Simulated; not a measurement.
# Li₂MnO₂: which moments are parallel?

Li₂MnO₂, trigonal, space group P3̄m1 (No. 164). Collinear spins, LDA+U. Red arrows stand for moments up, blue ones for moments down; the arrows' direction in space is only a way to draw them. Other atoms are drawn small. Thin lines mark a cell that repeats in the calculation.

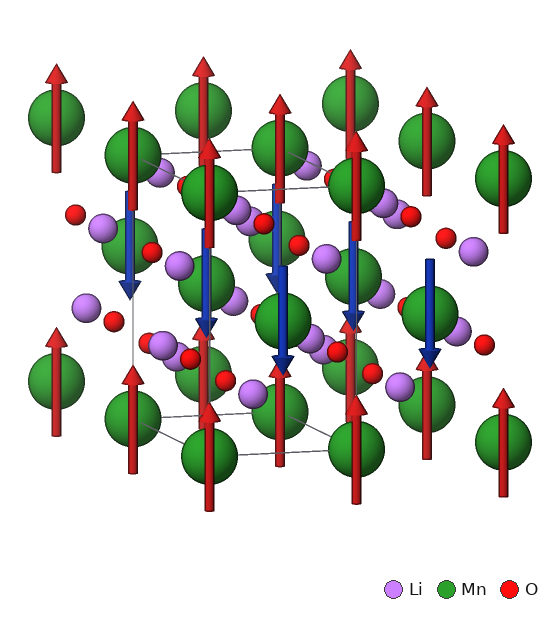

The Mn atoms carry 4.30 μB each, as the program attributes them to the atoms. Counted once each, as many moments point up as down, so the order is antiferromagnetic; the picture shows some atoms more than once. Seen from any one Mn atom, of the 6 Mn at 3.19 Å, 2 are parallel and 4 antiparallel; both Mn at 5.30 Å are parallel; of the 6 Mn at 5.53 Å, 2 are parallel and 4 antiparallel. One run doesn't tell whether another order has a lower energy.

Measured cost: 2.3 s on 4 threads of AMD EPYC 9B45 (Zen 5), shared host (SCF, LDA+U, spin-polarised, Li2MnO2, 10 atoms, k-mesh 8×4×4, cutoff 420 eV).
